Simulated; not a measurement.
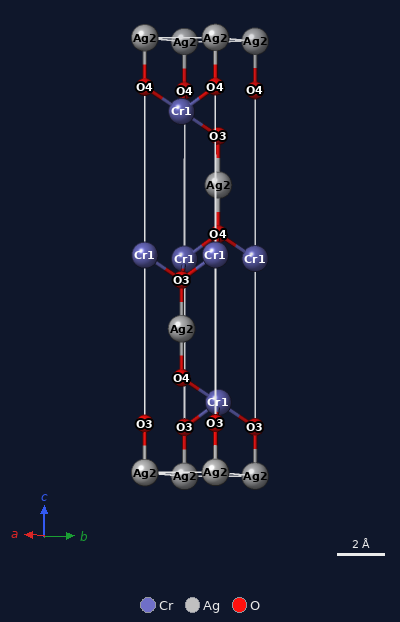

The starting structure (ball-and-stick view of the cell 3 times as large as that of the calculation, set on its symmetry axes, seen at an oblique angle; atoms are numbered from 1 in the order of the input). An atom can appear more than once, as a periodic image.

Run report: CrAgO$_{2}$, geometry relaxation (part 1 of 2)

System: CrAgO$_{2}$ (R-3m, 4 atoms in the cell).
Method: DFT PBE+U, scalar-relativistic, plane waves, PAW, Ueff = 3.7 eV on Cr d, spin-polarised.

The structure derives from an entry of the Crystallography Open Database. It belongs to a series of runs on one base structure; here: volume 12.486 Å³/atom. Figures and captions count atoms from 1; the log counts them from 0 in places.

The input
```yaml
crystal:
  lattice:
    - [1.5203671232, 0.8777843678, 6.2372939458]
    - [-1.5203671232, 0.8777843678, 6.2372939458]
    - [0.0, -1.7555687356, 6.2372939458]
  atoms:
    - { symbol: Cr, position: [0.5, 0.5, 0.5], spin: 2.75 }
    - { symbol: Ag, position: [0.0, 0.0, 0.0] }
    - { symbol: O, position: [0.1127107978, 0.1127107978, 0.1127107978] }
    - { symbol: O, position: [0.8872892022, 0.8872892022, 0.8872892022] }
basis:
  ecutwfc: 420
  ecutrho_ratio: 4
kpoints:
  mp_grid: { grid: [8, 8, 8] }
hamiltonian:
  xc: pbe
  hubbard:
    sites:
      - { species: Cr, l: d, u_eff: 3.7, starting_ns: start.occupation_matrices }
    ns_hold: { iters: 6 }
scf:
  occupations: { method: gaussian, width: 0.05 }
  lower_state_search: "off"
output:
  forces: true
  stress: true
  eigenvalues: true
  populations: true
magnetization:
  spin_polarized: true
relax:
  f_tol: 0.04
  max_steps: 40
  cell: { stress_tol: 0.4, fix: [volume] }
```

Hardware: 4 threads of Arm Neoverse V1, 24 GiB of memory available, shared host.

Launched with:
```bash
dft run input.yaml --threads 4 --pin off --max-ram 7168MiB --backend cpu --events-out ev --progress --plain --runs-dir out
```

Log
```
basis.fft_grid_basis auto: the FFT boxes are laid along the combinations [[1, 0, -1], [0, 1, -1], [0, 0, 1]] of the cell's own vectors, 3.041, 3.041 and 6.480 Å long. The dense box has 24×24×45 points. Along the cell's own vectors, as sized, it would have 45×45×45, 3.52 times as many. Of the 12 symmetry operations that the crystal satisfies within crystal.symmetry.tolerance (time reversal apart; of a slab, those that keep its plane) the dense box along the cell's own vectors carries 12, and the one as laid loses 8 of those. basis.fft_grid_basis: typed keeps the cell's own vectors: state it where this run's energies or levels are differenced outside the engine with another run's, or held beside a run that keeps those vectors.
Cr: projections on atomic orbitals take those of the free atom [Ne] 3s2 3p6 3d5 4s1, of charge +0.00 (hamiltonian.pseudopotentials.projection_atoms); the dataset's partial waves leave at most 7.0e-7 of an orbital's norm unspanned inside its sphere
Ag: projections on atomic orbitals take those of the free atom [Ar 3d10] 4s2 4p6 4d10 5s1, of charge +0.00 (hamiltonian.pseudopotentials.projection_atoms); the dataset's partial waves leave at most 1.2e-5 of an orbital's norm unspanned inside its sphere
O: projections on atomic orbitals take those of the free atom [He] 2s2 2p4, of charge +0.00 (hamiltonian.pseudopotentials.projection_atoms); the dataset's partial waves leave at most 1.9e-8 of an orbital's norm unspanned inside its sphere
hamiltonian.hubbard.sites[].starting_ns: atoms 0 take their starting occupation matrices from start.occupation_matrices, whose run converged (SHA-256 )
Engine: dft, aarch64-unknown-linux-gnu
Pseudopotentials: kind: paw
Pseudopotential: Cr, paw, valence charge 14, recommended cutoff 420 eV (normal), Cr.paw
Pseudopotential: Ag, paw, valence charge 19, recommended cutoff 420 eV (normal), Ag.paw
Pseudopotential: O, paw, valence charge 6, recommended cutoff 420 eV (normal), O.paw
Functional definition: PBE
  parameter kappa = 0.804
  parameter beta = 0.06672455060314922
  exchange = pbe_x(kappa = kappa, mu = beta*pi^2/3)
  correlation = pbe_c(beta = beta)
Crystal: 4 atoms, lattice volume = 49.944 Å³
Basis set: ecut = 420 eV, 957 PW (Γ), FFT grids on a1−a3, a2−a3, a3, exchange–correlation on 48×48×90 points (8 copies of the dense FFT grid, shifted against one another)
Bands: 29, of which v1, the nominal top of the filled ones, is band 23 counted from 1 (22 counted from 0)
Symmetry: 12 space group operations
Space group: R-3m (ITA 166), of the structure as read, at distance tolerance 3.7e-5 Å
Magnetic group: BNS 166.97 (UNI 1327), of the structure as read, at distance tolerance 3.7e-5 Å
k-points: 65 of 512
Non-local potential: Cr, projectors of the file, l = 0: 3, l = 1: 2, l = 2: 3, l = 3: 1
Non-local potential: Ag, projectors of the file, l = 0: 3, l = 1: 2, l = 2: 2, l = 3: 1
Non-local potential: O, projectors of the file, l = 0: 2, l = 1: 2, l = 2: 1
PAW form: soft (Blöchl's): semilocal exchange-correlation on the pseudo side does not see the compensation charge
PAW one-centre angular grid: Cr, 590 points (default); XC on 64 Gauss nodes
PAW one-centre angular grid: Ag, 590 points (default); XC on 64 Gauss nodes
PAW one-centre angular grid: O, 110 points (default); XC on 64 Gauss nodes
Initial density: superposition of atomic densities (chi_scale 0.1, normalization cell, long waves kept (reshape's long-wave potential 0.57 eV rms))
Starting moments: Σ|m| = 2.75 μB on 1 of 4 sites
Initial wavefunctions: pseudopotential atomic-orbital guess
Functional: x = pbe(κ = 0.804, μ = 0.2195149727645171), c = pbe(β = 0.06672455060314922)
SCF iter   1: F=—  HF=-12101.381100 eV  |F-HF|=—  |Δ(HF+E_count)|=         —  Δρ=5.01e-2 (↑5.01e-2 ↓3.84e-2)  dr2=3.57e0  dr2_m=2.73e-1  M=3.000 μB ∫|m|=3.138 μB  β_m=1.00  ethr=3.10e-3  ⟨swp⟩=4.9  Hψ=12869  notcnv=0
preconditioner: auto → none  [insulator: Δε(μ)=0.157 eV  Ē_g=11.302 eV  σ=0.050 eV  W_gap=0.96  n_scr=16 (ndim 8)  ℏωp=28.3 eV  f_vac=0.000  D(μ)=0.01/eV (n_scr^D=0)  ε∞_Penn≈7.3]
SCF iter   2: F=—  HF=-12101.326930 eV  |F-HF|=—  |Δ(HF+E_count)|=   5.42e-2  Δρ=3.05e-2 (↑3.05e-2 ↓1.68e-2)  dr2=6.41e-1  dr2_m=6.42e-2  M=3.000 μB ∫|m|=3.306 μB  β_m=1.00  ethr=3.10e-3  ⟨swp⟩=2.3  Hψ=7864  notcnv=0  defer=164
SCF iter   3: F=—  HF=-12101.325666 eV  |F-HF|=—  |Δ(HF+E_count)|=   1.26e-3  Δρ=1.44e-2 (↑1.44e-2 ↓1.17e-2)  dr2=1.32e-1  dr2_m=2.92e-3  M=3.000 μB ∫|m|=3.254 μB  β_m=0.30  ethr=1.43e-3  ⟨swp⟩=2.1  Hψ=5739  notcnv=0  defer=156
SCF iter   4: F=—  HF=-12101.428663 eV  |F-HF|=—  |Δ(HF+E_count)|=   1.03e-1  Δρ=7.30e-3 (↑7.30e-3 ↓6.43e-3)  dr2=2.58e-2  dr2_m=6.62e-4  M=3.000 μB ∫|m|=3.265 μB  β_m=1.00  ethr=2.94e-4  ⟨swp⟩=2.4  Hψ=5356  notcnv=0  defer=156
SCF iter   5: F=—  HF=-12101.477857 eV  |F-HF|=—  |Δ(HF+E_count)|=   4.92e-2  Δρ=1.65e-3 (↑1.65e-3 ↓1.37e-3)  dr2=1.77e-3  dr2_m=5.36e-5  M=3.000 μB ∫|m|=3.262 μB  β_m=0.30  ethr=5.73e-5  ⟨swp⟩=2.0  Hψ=7134  notcnv=0  defer=156
SCF iter   6: F=—  HF=-12101.495871 eV  |F-HF|=—  |Δ(HF+E_count)|=   1.80e-2  Δρ=9.04e-4 (↑9.04e-4 ↓4.50e-4)  dr2=6.28e-4  dr2_m=5.73e-5  M=3.000 μB ∫|m|=3.257 μB  β_m=0.30  ethr=3.92e-6  ⟨swp⟩=2.0  Hψ=6178  notcnv=0  defer=156
SCF iter   7: F=—  HF=-12101.504772 eV  |F-HF|=—  |Δ(HF+E_count)|=   8.90e-3  Δρ=5.16e-4 (↑5.16e-4 ↓2.09e-4)  dr2=9.04e-5  dr2_m=3.74e-5  M=3.000 μB ∫|m|=3.255 μB  β_m=0.30  ethr=1.39e-6  ⟨swp⟩=2.4  Hψ=5503  notcnv=0  defer=156
Mixer restart at iter 7: flushing history
SCF iter   8: F=—  HF=-12101.509409 eV  |F-HF|=—  |Δ(HF+E_count)|=         —  Δρ=2.14e-4 (↑1.91e-4 ↓2.14e-4)  dr2=6.68e-6  dr2_m=1.63e-5  M=3.000 μB ∫|m|=3.254 μB  β_m=0.30  ethr=2.01e-7  ⟨swp⟩=2.0  Hψ=6492  notcnv=0  defer=156
SCF iter   9: F=—  HF=-12101.511724 eV  |F-HF|=—  |Δ(HF+E_count)|=   2.32e-3  Δρ=1.90e-4 (↑1.90e-4 ↓1.35e-4)  dr2=4.70e-6  dr2_m=1.05e-5  M=3.000 μB ∫|m|=3.254 μB  β_m=0.30  ethr=1.48e-8  ⟨swp⟩=2.0  Hψ=6412  notcnv=0  defer=156
SCF iter  10: F=—  HF=-12101.512879 eV  |F-HF|=—  |Δ(HF+E_count)|=   1.15e-3  Δρ=1.35e-4 (↑1.35e-4 ↓1.09e-4)  dr2=1.48e-6  dr2_m=6.12e-6  M=3.000 μB ∫|m|=3.253 μB  β_m=0.30  ethr=1.04e-8  ⟨swp⟩=2.0  Hψ=6378  notcnv=0  defer=156
Mixer restart at iter 10: flushing history
spin-set hold released at iteration 10 (site moments contracting): the magnetisation degrees of freedom join the quasi-Newton model from the next iteration; the mixer history was flushed
SCF iter  11: F=—  HF=-12101.513455 eV  |F-HF|=—  |Δ(HF+E_count)|=   5.76e-4  Δρ=1.11e-4 (↑1.11e-4 ↓8.42e-5)  dr2=9.81e-7  dr2_m=4.00e-6  M=3.000 μB ∫|m|=3.253 μB  β_m=0.65  ethr=3.28e-9  ⟨swp⟩=2.0  Hψ=6386  notcnv=0  defer=156
SCF iter  12: F=—  HF=-12101.514031 eV  |F-HF|=—  |Δ(HF+E_count)|=   5.77e-4  Δρ=3.73e-5 (↑2.89e-5 ↓3.73e-5)  dr2=1.77e-7  dr2_m=4.48e-7  M=3.000 μB ∫|m|=3.251 μB  β_m=0.82  ethr=2.18e-9  ⟨swp⟩=2.5  Hψ=6762  notcnv=0  defer=156
SCF iter  13: F=—  HF=-12101.514033 eV  |F-HF|=—  |Δ(HF+E_count)|=   1.48e-6  Δρ=5.94e-5 (↑5.94e-5 ↓1.03e-5)  dr2=2.49e-6  dr2_m=3.56e-7  M=3.000 μB ∫|m|=3.251 μB  β_m=0.86  ethr=2.22e-10  ⟨swp⟩=9.7  Hψ=15657  notcnv=0  recentre
SCF iter  14: F=—  HF=-12101.514033 eV  |F-HF|=—  |Δ(HF+E_count)|=   7.60e-8  Δρ=3.74e-5 (↑2.28e-5 ↓3.74e-5)  dr2=1.89e-6  dr2_m=5.80e-8  M=3.000 μB ∫|m|=3.251 μB  β_m=0.71  ethr=3.94e-10  ⟨swp⟩=2.5  Hψ=6884  notcnv=0
SCF iter  15: F=-12101.514033 eV  HF=-12101.514033 eV  |F-HF|=9.03e-8  |Δ(HF+E_count)|=   1.91e-7  Δρ=1.11e-5 (↑1.11e-5 ↓5.76e-6)  dr2=9.81e-8  dr2_m=1.24e-8  M=3.000 μB ∫|m|=3.250 μB  ethr=2.22e-10  ⟨swp⟩=3.1  Hψ=14927  notcnv=0
SCF 1 converged in 15 iterations: F = -12101.514033 eV  dr2 = 9.81e-8
  greatest PAW one-centre occupation: 1.000 electrons in one spin orbital (limit 2), on the Ag atom at site 1 (counted from 0), in its partial waves of l = 0
relax step   1: F+E_penalty+E_count = -12101.51403276 eV  Δ(F+E_penalty+E_count) = +0.000e0 eV  max|allowed force component| = 1.788e-1 eV/Å  Δτ_max = 0.0000 Å  P = -0.390 GPa  Ω = 49.944 Å³  fix = [volume]  reactions: volume -0.390 GPa  (15 SCF iters, dr2 threshold 1.00e-7 eV, accepted)
Initial density: handed on by an earlier stage of this run
Starting moments: Σ|m| = 2.75 μB on 1 of 4 sites; this step starts from the density that it was given
Initial wavefunctions: those handed on with the density
iter 1 solved again at ethr=1.16e-6 eV; its pass at ethr=3.10e-3 eV (dr2=5.20e-4 eV) is discarded
SCF iter   1: F=—  HF=-12101.516911 eV  |F-HF|=—  |Δ(HF+E_count)|=         —  Δρ=8.56e-4 (↑8.56e-4 ↓6.55e-4)  dr2=5.24e-4  dr2_m=7.00e-5  M=3.000 μB ∫|m|=3.249 μB  β_m=0.30  ethr=1.16e-6  ⟨swp⟩=2.0  Hψ=17419  notcnv=0
preconditioner: auto → none  [insulator: Δε(μ)=1.668 eV  Ē_g=10.774 eV  σ=0.050 eV  W_gap=1.00  n_scr=16 (ndim 8)  ℏωp=28.3 eV  f_vac=0.017  D(μ)=0.00/eV (n_scr^D=0)  ε∞_Penn≈7.9]
SCF iter   2: F=—  HF=-12101.516933 eV  |F-HF|=—  |Δ(HF+E_count)|=   2.19e-5  Δρ=5.73e-4 (↑5.73e-4 ↓4.86e-4)  dr2=1.47e-4  dr2_m=3.47e-5  M=3.000 μB ∫|m|=3.250 μB  β_m=0.30  ethr=1.16e-6  ⟨swp⟩=2.1  Hψ=5151  notcnv=0
SCF iter   3: F=—  HF=-12101.516963 eV  |F-HF|=—  |Δ(HF+E_count)|=   2.97e-5  Δρ=4.09e-4 (↑4.09e-4 ↓3.31e-4)  dr2=4.03e-5  dr2_m=2.16e-5  M=3.000 μB ∫|m|=3.249 μB  β_m=0.42  ethr=3.27e-7  ⟨swp⟩=2.0  Hψ=5357  notcnv=0
SCF iter   4: F=—  HF=-12101.517019 eV  |F-HF|=—  |Δ(HF+E_count)|=   5.64e-5  Δρ=2.01e-4 (↑2.01e-4 ↓1.74e-4)  dr2=2.56e-5  dr2_m=5.28e-6  M=3.000 μB ∫|m|=3.250 μB  β_m=0.35  ethr=8.94e-8  ⟨swp⟩=2.1  Hψ=5518  notcnv=0
SCF iter   5: F=—  HF=-12101.517030 eV  |F-HF|=—  |Δ(HF+E_count)|=   1.02e-5  Δρ=6.18e-5 (↑6.18e-5 ↓4.77e-5)  dr2=6.12e-7  dr2_m=8.00e-7  M=3.000 μB ∫|m|=3.249 μB  β_m=0.42  ethr=5.69e-8  ⟨swp⟩=2.1  Hψ=5421  notcnv=0
SCF iter   6: F=—  HF=-12101.517032 eV  |F-HF|=—  |Δ(HF+E_count)|=   2.17e-6  Δρ=1.48e-5 (↑1.48e-5 ↓1.44e-5)  dr2=3.63e-8  dr2_m=7.33e-8  M=3.000 μB ∫|m|=3.249 μB  β_m=0.60  ethr=1.36e-9  ⟨swp⟩=2.0  Hψ=6304  notcnv=0
SCF iter   7: F=—  HF=-12101.517032 eV  |F-HF|=—  |Δ(HF+E_count)|=   1.53e-7  Δρ=3.98e-6 (↑3.98e-6 ↓3.16e-6)  dr2=1.05e-8  dr2_m=2.99e-9  M=3.000 μB ∫|m|=3.249 μB  β_m=0.60  ethr=8.06e-11  ⟨swp⟩=1.0  Hψ=10855  notcnv=0
Mixer restart at iter 7: flushing history
SCF iter   8: F=—  HF=-12101.517032 eV  |F-HF|=—  |Δ(HF+E_count)|=         —  Δρ=3.67e-6 (↑3.67e-6 ↓3.12e-6)  dr2=7.69e-9  dr2_m=2.77e-9  M=3.000 μB ∫|m|=3.249 μB  β_m=0.60  ethr=2.33e-11  ⟨swp⟩=1.0  Hψ=3770  notcnv=0
SCF iter   9: F=—  HF=-12101.517121 eV  |F-HF|=—  |Δ(HF+E_count)|=   8.83e-5  Δρ=1.09e-4 (↑1.09e-4 ↓9.62e-6)  dr2=1.71e-6  dr2_m=1.53e-6  M=3.000 μB ∫|m|=3.249 μB  β_m=0.28  ethr=1.71e-11  ⟨swp⟩=4.0  Hψ=10636  notcnv=0
SCF iter  10: F=—  HF=-12101.517150 eV  |F-HF|=—  |Δ(HF+E_count)|=   2.95e-5  Δρ=9.05e-5 (↑9.05e-5 ↓1.51e-5)  dr2=9.05e-7  dr2_m=1.24e-6  M=3.000 μB ∫|m|=3.249 μB  β_m=0.63  ethr=1.71e-11  ⟨swp⟩=3.0  Hψ=8842  notcnv=0
SCF iter  11: F=—  HF=-12101.517181 eV  |F-HF|=—  |Δ(HF+E_count)|=   3.09e-5  Δρ=4.54e-5 (↑4.54e-5 ↓3.03e-5)  dr2=2.36e-6  dr2_m=1.51e-7  M=3.000 μB ∫|m|=3.249 μB  β_m=0.59  ethr=1.71e-11  ⟨swp⟩=3.3  Hψ=9549  notcnv=0
SCF iter  12: F=—  HF=-12101.517183 eV  |F-HF|=—  |Δ(HF+E_count)|=   2.53e-6  Δρ=1.80e-5 (↑1.80e-5 ↓1.25e-5)  dr2=4.15e-7  dr2_m=3.67e-8  M=3.000 μB ∫|m|=3.249 μB  β_m=0.53  ethr=1.71e-11  ⟨swp⟩=3.1  Hψ=9071  notcnv=0
SCF iter  13: F=-12101.517183 eV  HF=-12101.517183 eV  |F-HF|=4.76e-8  |Δ(HF+E_count)|=   4.62e-9  Δρ=6.87e-6 (↑6.87e-6 ↓6.63e-6)  dr2=5.79e-8  dr2_m=5.81e-9  M=3.000 μB ∫|m|=3.249 μB  ethr=1.71e-11  ⟨swp⟩=4.5  Hψ=12580  notcnv=0
SCF 2 converged in 13 iterations: F = -12101.517183 eV  dr2 = 5.79e-8
relax step   2: F+E_penalty+E_count = -12101.51718340 eV  Δ(F+E_penalty+E_count) = -3.151e-3 eV  max|allowed force component| = 2.223e-2 eV/Å  Δτ_max = 0.0100 Å  P = +0.099 GPa  Ω = 49.944 Å³  energy of the carried Pulay correction = -2.877e-17 eV  fix = [volume]  reactions: volume +0.099 GPa  (13 SCF iters, dr2 threshold 4.00e-7 eV, accepted)
Initial wavefunctions: pseudopotential atomic-orbital guess (no wavefunctions were taken with the density)
iter 1 solved again at ethr=3.40e-8 eV; its pass at ethr=3.10e-3 eV (dr2=1.53e-5 eV) is discarded
```

The PBE+U fixed-volume relaxation behind this (4 atoms in its input) took 15 s on 4 threads of Arm Neoverse V1. The machine was shared, so the time is rough. The program was a development build.
